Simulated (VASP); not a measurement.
# V4GeS8: magnetic orders, part 2 of 3

Is V4GeS8 a ferromagnet or an antiferromagnet at this level? The start is a computed cell from the Materials Project.

VASP 6.6.1, plane waves and PAW; the level of theory is named at each step.

Still holding for the runs below: The magnetic state follows from one typed start and may not be the lowest.

So far: Starting point; Magnetic order, start order ferro.

## (2) Magnetic order, start order ferro (continued)

Level of this step: PBE, DFT+U (V d 3.2 eV), spin-polarised, from parallel moments; plane waves and PAW (V_sv, Ge_d, S) (VASP).

Spin moment in the PAW sphere by atom:

```
atom  spin moment in the PAW sphere (μB)
  V1                                1.83
  V2                                1.83
  V3                                0.91
  V4                                0.91
 Ge5                                0.02
  S6                               -0.13
  S7                               -0.13
  S8                               -0.06
  S9                               -0.06
 S10                               -0.12
 S11                               -0.12
 S12                               -0.05
 S13                               -0.05
```

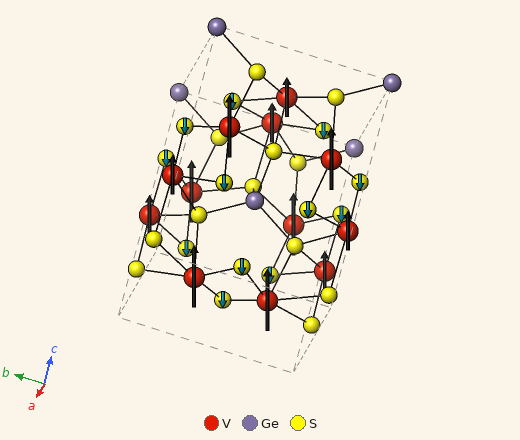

Spin moment in the PAW sphere as arrows, the longest 1.83 μB. Up and down stand for the sign. Arrows give size and sign along the axis of quantisation, drawn up and down the page. Each arrow also spans its atom, so small moments look longer than they are. The two directions have two colours. Some periodic images of atoms are drawn too.

Force by atom:

```
atom  x (eV/Å)  y (eV/Å)  z (eV/Å)  size
  V1      0.00     -1.95      0.96  2.17
  V2      0.00      1.95      0.96  2.17
  V3     -1.56      0.00     -0.65  1.69
  V4      1.56      0.00     -0.65  1.69
 Ge5      0.00      0.00      0.04  0.04
  S6     -1.19      0.00      0.13  1.20
  S7      1.19      0.00      0.13  1.20
  S8      0.18      0.00      0.01  0.18
  S9     -0.18      0.00      0.01  0.18
 S10      0.00     -0.48     -0.58  0.75
 S11      0.00      0.48     -0.58  0.75
 S12      0.00     -0.07      0.11  0.13
 S13      0.00      0.07      0.11  0.13
```

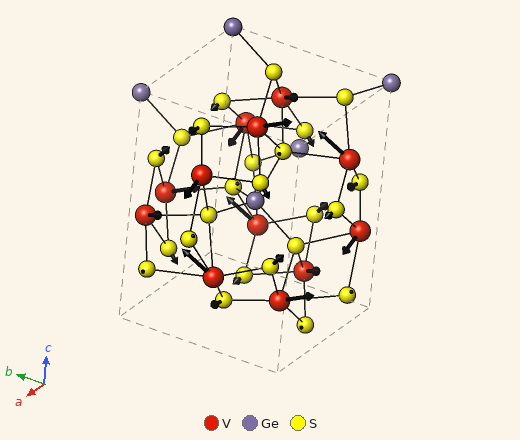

Force as arrows, the longest 2.17 eV/Å. Some periodic images of atoms are drawn too.

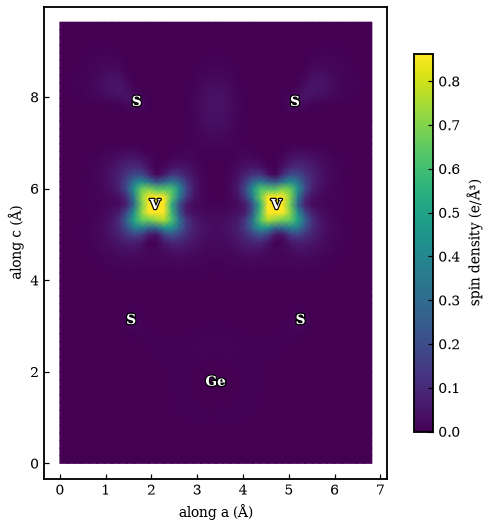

Spin density in the ac plane of the conventional cell at fractional y = 0.000, with atoms of V and Ge and S within 0.2 Å of it. The map starts off the cell's origin, so that atoms lie inside it.

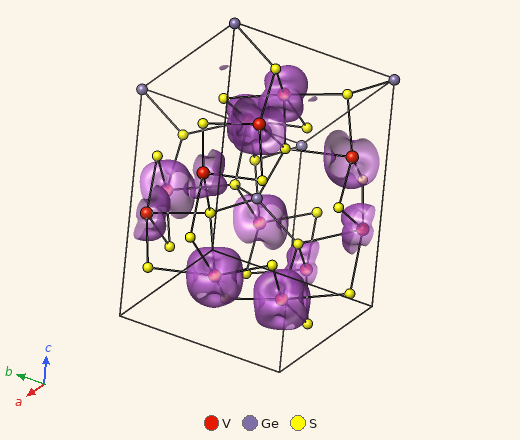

Surface of spin density = 0.066 e/Å³, which holds about 70 % of the integral of its size.

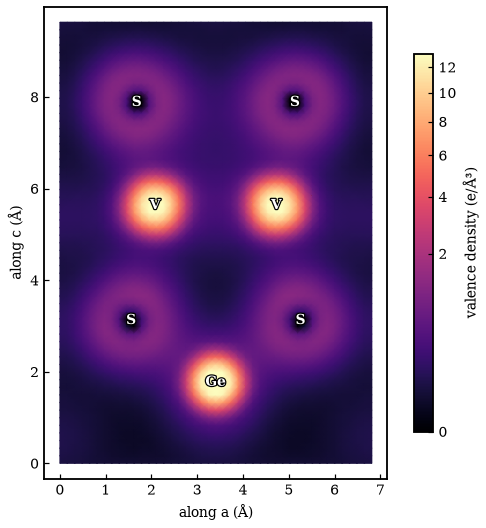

Valence density in the ac plane of the conventional cell at fractional y = 0.000, with atoms of V and Ge and S within 0.2 Å of it. It is the smooth field of the valence electrons, not physical close to the nuclei. The map starts off the cell's origin, so that atoms lie inside it. The colour scale is stretched toward low values.

The largest moment at the end is 1.83 μB, and the moments of the cell sum to 5.17 μB.

## (3) Magnetic order, start order antiferro

This step: PBE, DFT+U (V d 3.2 eV), spin-polarised, from moments of both signs; plane waves and PAW (V_sv, Ge_d, S) (VASP 6.6.1).

Input file INCAR:

```
SYSTEM = V4GeS8
PREC = Normal
ENCUT = 380
EDIFF = 1E-06
NELM = 150
ISMEAR = -1
SIGMA = 0.1
LREAL = .FALSE.
ALGO = Normal
GGA = PE
NBANDS = 73
ISPIN = 2
MAGMOM = 2 2 -2 -2 0 0 0 0 0 0 0 0 0
LDAU = .TRUE.
LDAUTYPE = 2
LDAUL = 2 -1 -1
LDAUU = 3.2 0 0
LDAUJ = 0 0 0
LDAUPRINT = 1
LASPH = .TRUE.
LMAXMIX = 4
LORBIT = 11
LWAVE = .FALSE.
LCHARG = .TRUE.
KPAR = 4
AMIX = 0.2
BMIX = 1E-04
AMIX_MAG = 0.8
BMIX_MAG = 1E-04
```

Input file POSCAR:

```
V4GeS8
1.0
   -3.4060540000      3.4727610000      4.8171830000
    3.4060540000     -3.4727610000      4.8171830000
    3.4060540000      3.4727610000     -4.8171830000
V Ge S
4 1 8
Direct
    0.3946100000      0.6035370000      0.7910730000
    0.8124640000      0.6035370000      0.2089270000
    0.3950290000      0.2006040000      0.8055750000
    0.3950290000      0.5894540000      0.1944250000
    0.9943470000      0.9943470000      0.0000000000
    0.6286950000      0.3750640000      0.7463690000
    0.6286950000      0.8823260000      0.2536310000
    0.1343830000      0.8628350000      0.7284520000
    0.1343830000      0.4059310000      0.2715480000
    0.1079480000      0.3690370000      0.7389110000
    0.6301260000      0.3690370000      0.2610890000
    0.5880270000      0.8630960000      0.7249310000
    0.1381650000      0.8630960000      0.2750690000
```

Input file KPOINTS:

```
Automatic mesh
0
Gamma
6 6 6
0 0 0
```

Potentials, in the order of the species: V_sv, Ge_d and S (PBE family, release 64).

On the command line:

```console
> mpirun -np 4 vasp_std
```

Log:

```text
[... set-up lines as in an earlier step ...]
 entering main loop
       N       E                     dE             d eps       ncg     rms          rms(c)
DAV:   1     0.129509987953E+04    0.12951E+04   -0.49413E+04 18805   0.176E+03
DAV:   2     0.940690553477E+02   -0.12010E+04   -0.11404E+04 14091   0.578E+02
DAV:   3    -0.711047883240E+02   -0.16517E+03   -0.15811E+03 16784   0.157E+02
DAV:   4    -0.819817677569E+02   -0.10877E+02   -0.10699E+02 16304   0.442E+01
DAV:   5    -0.823696653091E+02   -0.38790E+00   -0.38612E+00 17000   0.861E+00    0.479E+01
DAV:   6    -0.734976862619E+02    0.88720E+01   -0.51623E+01 17235   0.310E+01    0.230E+01
DAV:   7    -0.723111277634E+02    0.11866E+01   -0.67135E+00 16544   0.138E+01    0.191E+01
DAV:   8    -0.725001632566E+02   -0.18904E+00   -0.53096E+00 17272   0.110E+01    0.125E+01
DAV:   9    -0.723467780678E+02    0.15339E+00   -0.19665E+00 17125   0.873E+00    0.784E+00
DAV:  10    -0.723505813301E+02   -0.38033E-02   -0.31811E-01 16843   0.346E+00    0.521E+00
DAV:  11    -0.723554860777E+02   -0.49047E-02   -0.26277E-01 16478   0.269E+00    0.171E+00
DAV:  12    -0.723737819936E+02   -0.18296E-01   -0.58770E-02 15497   0.132E+00    0.828E-01
DAV:  13    -0.723815086350E+02   -0.77266E-02   -0.19637E-02 16587   0.556E-01    0.486E-01
DAV:  14    -0.723837500706E+02   -0.22414E-02   -0.32500E-03 16291   0.258E-01    0.357E-01
DAV:  15    -0.723868193793E+02   -0.30693E-02   -0.24477E-03 17306   0.257E-01    0.253E-01
DAV:  16    -0.723888213657E+02   -0.20020E-02   -0.18292E-03 16374   0.250E-01    0.135E-01
DAV:  17    -0.723891712145E+02   -0.34985E-03   -0.39275E-04 16187   0.947E-02    0.936E-02
DAV:  18    -0.723894258558E+02   -0.25464E-03   -0.20558E-04 16893   0.702E-02    0.551E-02
DAV:  19    -0.723894866080E+02   -0.60752E-04   -0.50223E-05 15978   0.356E-02    0.290E-02
DAV:  20    -0.723895166457E+02   -0.30038E-04   -0.21757E-05 16378   0.219E-02    0.172E-02
DAV:  21    -0.723895245361E+02   -0.78905E-05   -0.87993E-06 14091   0.141E-02    0.112E-02
DAV:  22    -0.723895265902E+02   -0.20540E-05   -0.28898E-06 13444   0.839E-03    0.538E-03
DAV:  23    -0.723895272702E+02   -0.68008E-06   -0.76937E-07  9572   0.457E-03
   1 F= -.72389527E+02 E0= -.72348795E+02  d E =-.814650E-01  mag=     0.1372
```

Elapsed: 5.4 min, on 4 MPI ranks of AMD EPYC 7R43, shared host; peak memory 2.7 GiB; 21 min of CPU time.

Parts of OUTCAR (step 3):

```text
The static configuration has the point symmetry C_2v.

 Found     46 irreducible k-points:

   NELECT =     114.0000    total number of electrons

atom =   1  type =  1  l = 2

 onsite density matrix

spin component  1

  0.2856 -0.0000  0.0000 -0.0063  0.0000
 -0.0000  0.7704 -0.0131  0.0000 -0.0436
  0.0000 -0.0131  0.2748  0.0000 -0.0790
 -0.0063  0.0000  0.0000  0.5079  0.0000
  0.0000 -0.0436 -0.0790  0.0000  0.4970

spin component  2

  0.2190 -0.0000  0.0000  0.0194 -0.0000
 -0.0000  0.1461  0.0191  0.0000  0.0168
  0.0000  0.0191  0.2084  0.0000 -0.0007
  0.0194  0.0000  0.0000  0.0833 -0.0000
 -0.0000  0.0168 -0.0007 -0.0000  0.0682

 occupancies and eigenvectors

  o =  0.0645  v =  0.0000  0.0000  0.0000  0.0000  0.0000  0.0000 -0.2094  0.0324  0.0000  0.9773      0.0000  0.0000  0.0000  0.0000  0.0000  0.0000  0.0000  0.0000  0.0000  0.0000
  o =  0.0806  v =  0.0000  0.0000  0.0000  0.0000  0.0000  0.1386  0.0000 -0.0000 -0.9903  0.0000      0.0000  0.0000  0.0000  0.0000  0.0000  0.0000  0.0000  0.0000  0.0000  0.0000
  o =  0.1442  v =  0.0000  0.0000  0.0000  0.0000  0.0000  0.0000  0.9376 -0.2770  0.0000  0.2101      0.0000  0.0000  0.0000  0.0000  0.0000  0.0000  0.0000  0.0000  0.0000  0.0000
  o =  0.2139  v =  0.0000  0.0000  0.0000  0.0000  0.0000  0.0000 -0.2775 -0.9603  0.0000 -0.0276      0.0000  0.0000  0.0000  0.0000  0.0000  0.0000  0.0000  0.0000  0.0000  0.0000
  o =  0.2217  v =  0.0000  0.0000  0.0000  0.0000  0.0000 -0.9903  0.0000 -0.0000 -0.1386  0.0000      0.0000  0.0000  0.0000  0.0000  0.0000  0.0000  0.0000  0.0000  0.0000  0.0000
  o =  0.2483  v =  0.0000 -0.0496 -0.9494  0.0000 -0.3102  0.0000  0.0000  0.0000  0.0000  0.0000      0.0000  0.0000  0.0000  0.0000  0.0000  0.0000  0.0000  0.0000  0.0000  0.0000
  o =  0.2854  v =  0.9996 -0.0000  0.0000  0.0283  0.0000  0.0000  0.0000  0.0000  0.0000  0.0000      0.0000  0.0000  0.0000  0.0000  0.0000  0.0000  0.0000  0.0000  0.0000  0.0000
  o =  0.5081  v =  0.0283  0.0000 -0.0000 -0.9996  0.0000  0.0000  0.0000  0.0000  0.0000  0.0000      0.0000  0.0000  0.0000  0.0000  0.0000  0.0000  0.0000  0.0000  0.0000  0.0000
  o =  0.5167  v = -0.0000  0.1449 -0.3141  0.0000  0.9383  0.0000  0.0000  0.0000  0.0000  0.0000      0.0000  0.0000  0.0000  0.0000  0.0000  0.0000  0.0000  0.0000  0.0000  0.0000
  o =  0.7772  v =  0.0000 -0.9882  0.0016 -0.0000  0.1532  0.0000  0.0000  0.0000  0.0000  0.0000      0.0000  0.0000  0.0000  0.0000  0.0000  0.0000  0.0000  0.0000  0.0000  0.0000

atom =   2  type =  1  l = 2

 onsite density matrix

spin component  1

  0.2856 -0.0000  0.0000  0.0063  0.0000
 -0.0000  0.7704  0.0131  0.0000  0.0436
  0.0000  0.0131  0.2748  0.0000 -0.0790
  0.0063  0.0000  0.0000  0.5079  0.0000
  0.0000  0.0436 -0.0790  0.0000  0.4970

spin component  2

  0.2190 -0.0000  0.0000 -0.0194 -0.0000
 -0.0000  0.1461 -0.0191  0.0000 -0.0168
  0.0000 -0.0191  0.2084  0.0000 -0.0007
 -0.0194  0.0000  0.0000  0.0833 -0.0000
 -0.0000 -0.0168 -0.0007 -0.0000  0.0682

 occupancies and eigenvectors

  o =  0.0645  v =  0.0000  0.0000  0.0000  0.0000  0.0000  0.0000  0.2094  0.0324  0.0000  0.9773      0.0000  0.0000  0.0000  0.0000  0.0000  0.0000  0.0000  0.0000  0.0000  0.0000
  o =  0.0806  v =  0.0000  0.0000  0.0000  0.0000  0.0000  0.1386  0.0000 -0.0000  0.9903  0.0000      0.0000  0.0000  0.0000  0.0000  0.0000  0.0000  0.0000  0.0000  0.0000  0.0000
  o =  0.1442  v =  0.0000  0.0000  0.0000  0.0000  0.0000  0.0000 -0.9376 -0.2770 -0.0000  0.2101      0.0000  0.0000  0.0000  0.0000  0.0000  0.0000  0.0000  0.0000  0.0000  0.0000
  o =  0.2139  v =  0.0000  0.0000  0.0000  0.0000  0.0000  0.0000  0.2775 -0.9603 -0.0000 -0.0276      0.0000  0.0000  0.0000  0.0000  0.0000  0.0000  0.0000  0.0000  0.0000  0.0000
  o =  0.2217  v =  0.0000  0.0000  0.0000  0.0000  0.0000 -0.9903  0.0000 -0.0000  0.1386  0.0000      0.0000  0.0000  0.0000  0.0000  0.0000  0.0000  0.0000  0.0000  0.0000  0.0000
  o =  0.2483  v = -0.0000 -0.0496  0.9494 -0.0000  0.3102  0.0000  0.0000  0.0000  0.0000  0.0000      0.0000  0.0000  0.0000  0.0000  0.0000  0.0000  0.0000  0.0000  0.0000  0.0000
  o =  0.2854  v =  0.9996 -0.0000  0.0000 -0.0283  0.0000  0.0000  0.0000  0.0000  0.0000  0.0000      0.0000  0.0000  0.0000  0.0000  0.0000  0.0000  0.0000  0.0000  0.0000  0.0000
  o =  0.5081  v =  0.0283  0.0000  0.0000  0.9996 -0.0000  0.0000  0.0000  0.0000  0.0000  0.0000      0.0000  0.0000  0.0000  0.0000  0.0000  0.0000  0.0000  0.0000  0.0000  0.0000
  o =  0.5167  v = -0.0000  0.1449  0.3141 -0.0000 -0.9383  0.0000  0.0000  0.0000  0.0000  0.0000      0.0000  0.0000  0.0000  0.0000  0.0000  0.0000  0.0000  0.0000  0.0000  0.0000
  o =  0.7772  v = -0.0000  0.9882  0.0016 -0.0000  0.1532  0.0000  0.0000  0.0000  0.0000  0.0000      0.0000  0.0000  0.0000  0.0000  0.0000  0.0000  0.0000  0.0000  0.0000  0.0000

atom =   3  type =  1  l = 2

 onsite density matrix

spin component  1

  0.2220 -0.0377 -0.0000  0.0000 -0.0000
 -0.0377  0.1212 -0.0000  0.0000 -0.0000
 -0.0000 -0.0000  0.2158 -0.0113  0.0072
  0.0000  0.0000 -0.0113  0.1520 -0.0043
 -0.0000 -0.0000  0.0072 -0.0043  0.0791

spin component  2

  0.2809  0.0425  0.0000  0.0000 -0.0000
  0.0425  0.8030  0.0000  0.0000 -0.0000
  0.0000  0.0000  0.2690 -0.0148  0.0066
  0.0000  0.0000 -0.0148  0.3853 -0.0047
[...]
o =  0.2345  v = -0.9489 -0.3156  0.0000 -0.0000  0.0000  0.0000  0.0000  0.0000  0.0000  0.0000      0.0000  0.0000  0.0000  0.0000  0.0000  0.0000  0.0000  0.0000  0.0000  0.0000
  o =  0.2671  v =  0.0000  0.0000  0.0000  0.0000  0.0000  0.0000 -0.0000 -0.9922  0.1230  0.0224      0.0000  0.0000  0.0000  0.0000  0.0000  0.0000  0.0000  0.0000  0.0000  0.0000
  o =  0.2775  v =  0.0000  0.0000  0.0000  0.0000  0.0000 -0.9968 -0.0805  0.0000  0.0000 -0.0000      0.0000  0.0000  0.0000  0.0000  0.0000  0.0000  0.0000  0.0000  0.0000  0.0000
  o =  0.3869  v =  0.0000  0.0000  0.0000  0.0000  0.0000  0.0000  0.0000  0.1221  0.9918 -0.0375      0.0000  0.0000  0.0000  0.0000  0.0000  0.0000  0.0000  0.0000  0.0000  0.0000
  o =  0.5331  v =  0.0000  0.0000  0.0000  0.0000  0.0000  0.0000  0.0000  0.0268  0.0345  0.9990      0.0000  0.0000  0.0000  0.0000  0.0000  0.0000  0.0000  0.0000  0.0000  0.0000
  o =  0.8064  v =  0.0000  0.0000  0.0000  0.0000  0.0000  0.0805 -0.9968  0.0000  0.0000 -0.0000      0.0000  0.0000  0.0000  0.0000  0.0000  0.0000  0.0000  0.0000  0.0000  0.0000

 E-fermi :   6.4991

 spin component 1
 k-point     1 :       0.0000    0.0000    0.0000
  band No.  band energies     occupation
    ...
     53       5.1417      1.00000
     54       5.4638      0.99997
     55       5.6115      0.99986
     56       5.8416      0.99861
     57       5.8479      0.99852
     58       6.5527      0.36927
     59       6.5692      0.33171
     60       7.5957      0.00002
     61       7.6194      0.00001
     62       8.5202      0.00000
    ...

 k-point     2 :       0.1667    0.0000    0.0000
  band No.  band energies     occupation
    ...
     53       5.1766      1.00000
     54       5.3636      0.99999
     55       5.5626      0.99991
     56       5.8808      0.99794
     57       5.9227      0.99687
     58       6.6595      0.16748
     59       6.8112      0.04227
     60       7.6070      0.00002
     61       7.7398      0.00000
     62       8.5185      0.00000
    ...

 k-point     3 :       0.3333   -0.0000    0.0000
  band No.  band energies     occupation
    ...
     53       5.1194      1.00000
     54       5.2424      1.00000
     55       5.5899      0.99989
     56       5.8799      0.99796
     57       6.0055      0.99287
     58       6.7810      0.05635
     59       7.0523      0.00394
     60       7.8072      0.00000
     61       7.9130      0.00000
     62       8.2782      0.00000
    ...

 k-point     4 :       0.5000    0.0000   -0.0000
  band No.  band energies     occupation
    ...
     53       4.8596      1.00000
     54       5.3219      0.99999
     55       5.6087      0.99986
     56       5.8572      0.99837
     57       6.0262      0.99124
     58       6.8183      0.03949
     59       7.0759      0.00312
     60       7.9118      0.00000
     61       8.0199      0.00000
     62       8.2175      0.00000
    ...

  Total        9.2079366      8.5241425     11.0229742      0.0000000      0.0000000      0.0000000
  in kB       64.7281719     59.9213681     77.4871720      0.0000000      0.0000000      0.0000000
  external PRESSURE =      67.3789040 kB  Pullay stress =       0.0000000 kB

 POSITION                                       TOTAL-FORCE (eV/Angst)
 -----------------------------------------------------------------------------------
      3.40605      2.02165      0.99751         0.000000     -1.166649      0.974678
      0.00000      1.45111      5.81470        -0.000000      1.166649      0.974678
      2.08161      3.47276     -1.01133        -1.791707     -0.000000     -0.986879
      1.32444     -0.00000      3.80585         1.791707     -0.000000     -0.986879
      0.00000      0.00000      9.57990        -0.000000     -0.000000      0.111366
      1.67829      3.47276      1.23989        -0.825536      0.000000      0.558642
      1.72776      0.00000      6.05708         0.825536     -0.000000      0.558642
      4.96229      0.00000      1.29470         0.222802     -0.000000     -0.158089
      1.84981      0.00000      1.29470        -0.222802     -0.000000     -0.158089
      3.40605      1.65936     -1.26175         0.000000     -1.045302     -0.706239
     -0.00000      1.81340      3.55544        -0.000000      1.045302     -0.706239
      3.40605      1.56226      3.49820        -0.000000      0.219582      0.262203
      3.40605     -1.56226      3.49820        -0.000000     -0.219582      0.262203
 -----------------------------------------------------------------------------------
    total drift:                               -0.000018      0.000006      0.001931

  FREE ENERGIE OF THE ION-ELECTRON SYSTEM (eV)
  ---------------------------------------------------
  free  energy   TOTEN  =       -72.3895272702 eV

  energy  without entropy=      -72.3080622612  energy(sigma->0) =      -72.34879477

 total charge
# of ion       s       p       d       tot
------------------------------------------
    1        2.250   6.233   3.031  11.515
    2        2.250   6.233   3.031  11.515
    3        2.256   6.237   3.032  11.524
    4        2.256   6.237   3.032  11.524
    5        1.099   1.099  10.112  12.310
    6        1.359   2.416   0.000   3.775
    7        1.359   2.416   0.000   3.775
    8        1.338   2.387   0.000   3.726
    9        1.338   2.387   0.000   3.726
   10        1.359   2.424   0.000   3.783
   11        1.359   2.424   0.000   3.783
   12        1.341   2.374   0.000   3.715
   13        1.341   2.374   0.000   3.715
--------------------------------------------------
tot         20.904  45.243  22.238  88.385

 magnetization (x)
# of ion       s       p       d       tot
------------------------------------------
    1        0.017   0.018   1.604   1.638
    2        0.017   0.018   1.604   1.638
    3       -0.016  -0.017  -1.475  -1.508
    4       -0.016  -0.017  -1.475  -1.508
    5       -0.002   0.003  -0.001  -0.000
    6       -0.002  -0.070   0.000  -0.072
    7       -0.002  -0.070   0.000  -0.072
    8       -0.002  -0.018   0.000  -0.020
    9       -0.002  -0.018   0.000  -0.020
   10        0.000   0.014   0.000   0.015
   11        0.000   0.014   0.000   0.015
   12        0.001   0.012   0.000   0.013
   13        0.001   0.012   0.000   0.013
--------------------------------------------------
tot         -0.007  -0.118   0.258   0.132

[... 8 parts as in an earlier step ...]

[... 9 further parts left out ...]
```

The gap is read on the k-mesh alone, so it is an upper bound where the band edges lie off the mesh. The gap is under twice the smearing width, so the edge states are partly filled and the run can't tell a small gap from a semimetal.

Numbers from this step:

| Quantity | Value |
| --- | --- |
| electronic cycles | 23 |
| free energy (TOTEN) | -72.3895 eV |
| energy at zero smearing | -72.3488 eV |
| Fermi energy | 6.499 eV |
| moment of the cell, from the last line of the log | 0.14 μB |
| metallic | no |
| gap on the k-mesh | 0.1090 eV |
| least direct gap on the k-mesh | 0.4411 eV |

Spin moment in the PAW sphere by atom:

```
atom  spin moment in the PAW sphere (μB)
  V1                                1.64
  V2                                1.64
  V3                               -1.51
  V4                               -1.51
 Ge5                                0.00
  S6                               -0.07
  S7                               -0.07
  S8                               -0.02
  S9                               -0.02
 S10                                0.01
 S11                                0.01
 S12                                0.01
 S13                                0.01
```

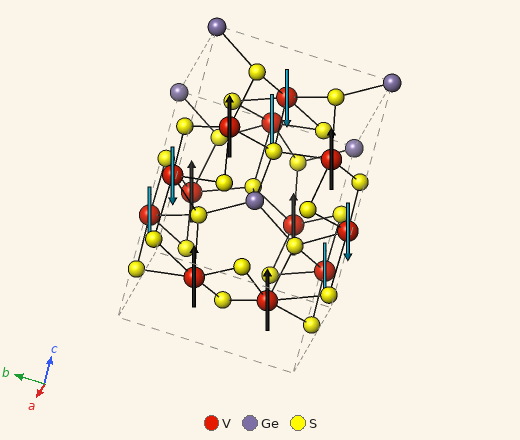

Spin moment in the PAW sphere as arrows, the longest 1.64 μB. Up and down stand for the sign. Arrows give size and sign along the axis of quantisation, drawn up and down the page. The two directions have two colours. Some periodic images of atoms are drawn too.

Force by atom:

```
atom  x (eV/Å)  y (eV/Å)  z (eV/Å)  size
  V1      0.00     -1.17      0.97  1.52
  V2      0.00      1.17      0.97  1.52
  V3     -1.79      0.00     -0.99  2.05
  V4      1.79      0.00     -0.99  2.05
 Ge5      0.00      0.00      0.11  0.11
  S6     -0.83      0.00      0.56  1.00
  S7      0.83      0.00      0.56  1.00
  S8      0.22      0.00     -0.16  0.27
  S9     -0.22      0.00     -0.16  0.27
 S10      0.00     -1.05     -0.71  1.26
 S11      0.00      1.05     -0.71  1.26
 S12      0.00      0.22      0.26  0.34
 S13      0.00     -0.22      0.26  0.34
```

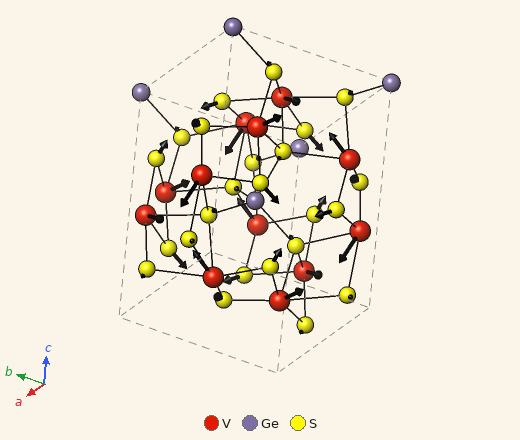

Force as arrows, the longest 2.05 eV/Å. Some periodic images of atoms are drawn too.

[end of part 2 of 3]

[Lines on the potential files, build, host, timing and source positions are cut from VASP's logs without a mark.]

[Logs are printed without paths, hosts, clocks, repeated set-up lines and the standing remarks that a program may print on its own settings, such as how far it seeks lower states.]

[Hosts, paths, dates, database ids (printed as entryN), source tags and the programs' standing remarks are cut or masked in the printed files.]

[Runs that stopped without an error message from VASP are left out.]

[In band tables of VASP the shares of atoms and orbitals are scaled to a sum of 1 inside the atoms' spheres.]
